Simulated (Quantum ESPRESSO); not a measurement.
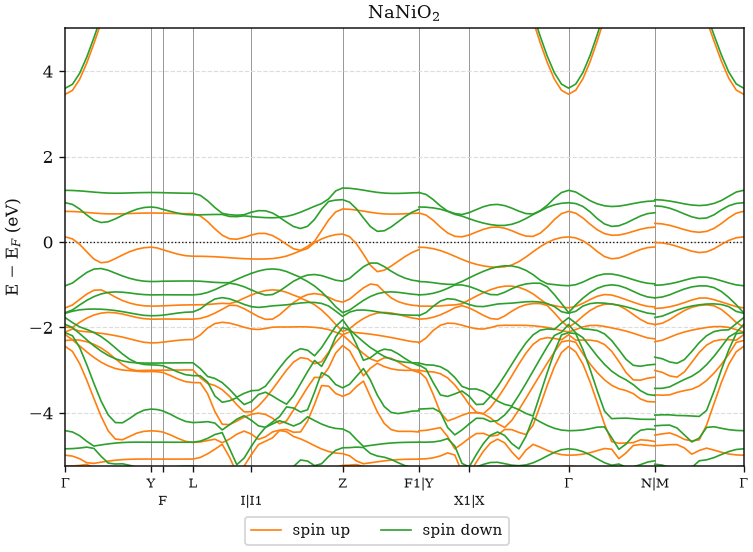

Band structure. Energies are counted from the Fermi level.

The material is NaNiO$_{2}$, space group C2/m, 4 atoms in the primitive cell; a = 3.02 Å, b = 3.02 Å, c = 5.59 Å, α = 107.97°, β = 107.97°, γ = 56.43°.

Quantum ESPRESSO; LDA, JTH 2.0 LDA, collinear spin, ferromagnetic start, no spin-orbit coupling, 11×11×5 k mesh, 680 eV cutoff, Fermi-Dirac smearing of 0.05 eV.

### Metal or insulator? Look at both spins.

A half-metal: spin-up bands cross the Fermi level, while the spin-down bands leave a gap of 0.74 eV along the path around it. The cell's moment is 1.0 μB, a whole number as a half-metal requires.

### Which levels at Y lie nearest to the Fermi level?

At Y the nearest levels lie 0.12 eV below and 0.68 eV above the Fermi level.

The run ends ferromagnetic, with 1.00 μB a cell. The cutoff lies well under what these potentials need, so the values aren't converged. A cell with one magnetic atom can't hold antiferromagnetic order, which such compounds often take. Semilocal functionals often make such compounds metallic where correlation or magnetic order opens a gap, which also shifts bond lengths. Bands are joined in order of energy, so crossings between the computed points show as kinks or gaps. In reduced coordinates of the cell that was run, Y is (−0.5, −0.5, 0), F is (−0.525, −0.525, 0.151), L is (−0.5, −0.5, 0.5), I is (−0.695, −0.305, 0.5), I1 is (−0.305, 0.305, 0.5), Z is (0, 0, 0.5), F1 is (−0.475, −0.475, 0.849), X1 is (−0.668, −0.332, 0), X is (−0.332, 0.332, 0), N is (−0.5, 0, 0) and M is (−0.5, 0, 0.5).

The Quantum ESPRESSO run behind this (4 atoms in its input) needed 13 min on one thread of Arm Neoverse V1. The host was shared, so the time is rough. The version of Quantum ESPRESSO was 7.5.
